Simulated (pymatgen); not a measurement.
# Site occupancy in a powder pattern: Li for K in K₂PtI₆

K₂PtI₆ in the tetragonal space group P4/mnc; a = 7.717 Å and c = 11.454 Å. Kinematic patterns for neutrons of 1.494 Å, with 50 % of the K atoms replaced at random by Li. Each pattern is scaled to its strongest line.

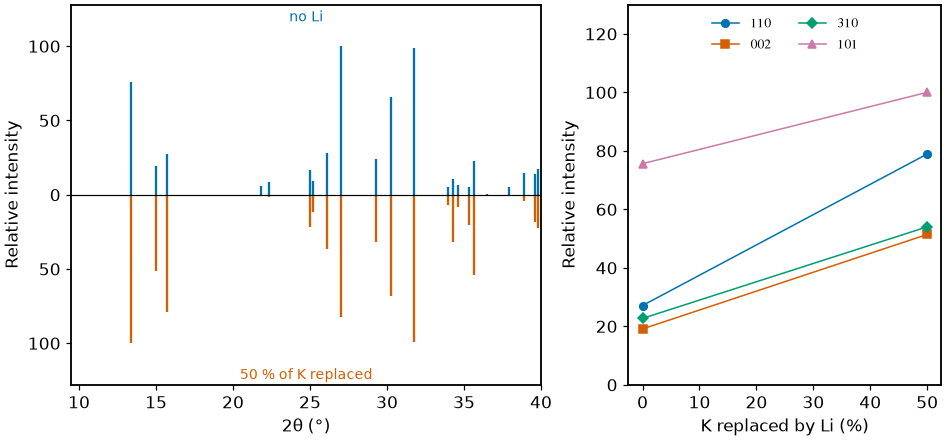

(110) at 15.74° changes most, from 27 % of the strongest line to 79 %. For neutrons K has a scattering length of 3.7 fm and Li one of −1.9 fm, so the site's average goes to 0.9 fm. The cell was kept fixed, so the lines stay where they are; in a real solid solution the lattice constants would change too and shift them.

Unless a measurement is named, the values are calculated.

Measured cost of the runs behind these results (pymatgen, neutron powder pattern, K2PtI6): 2 runs, 1 to 1.1 s each, on 1 thread of Intel Xeon 6975P-C (Granite Rapids), shared host.
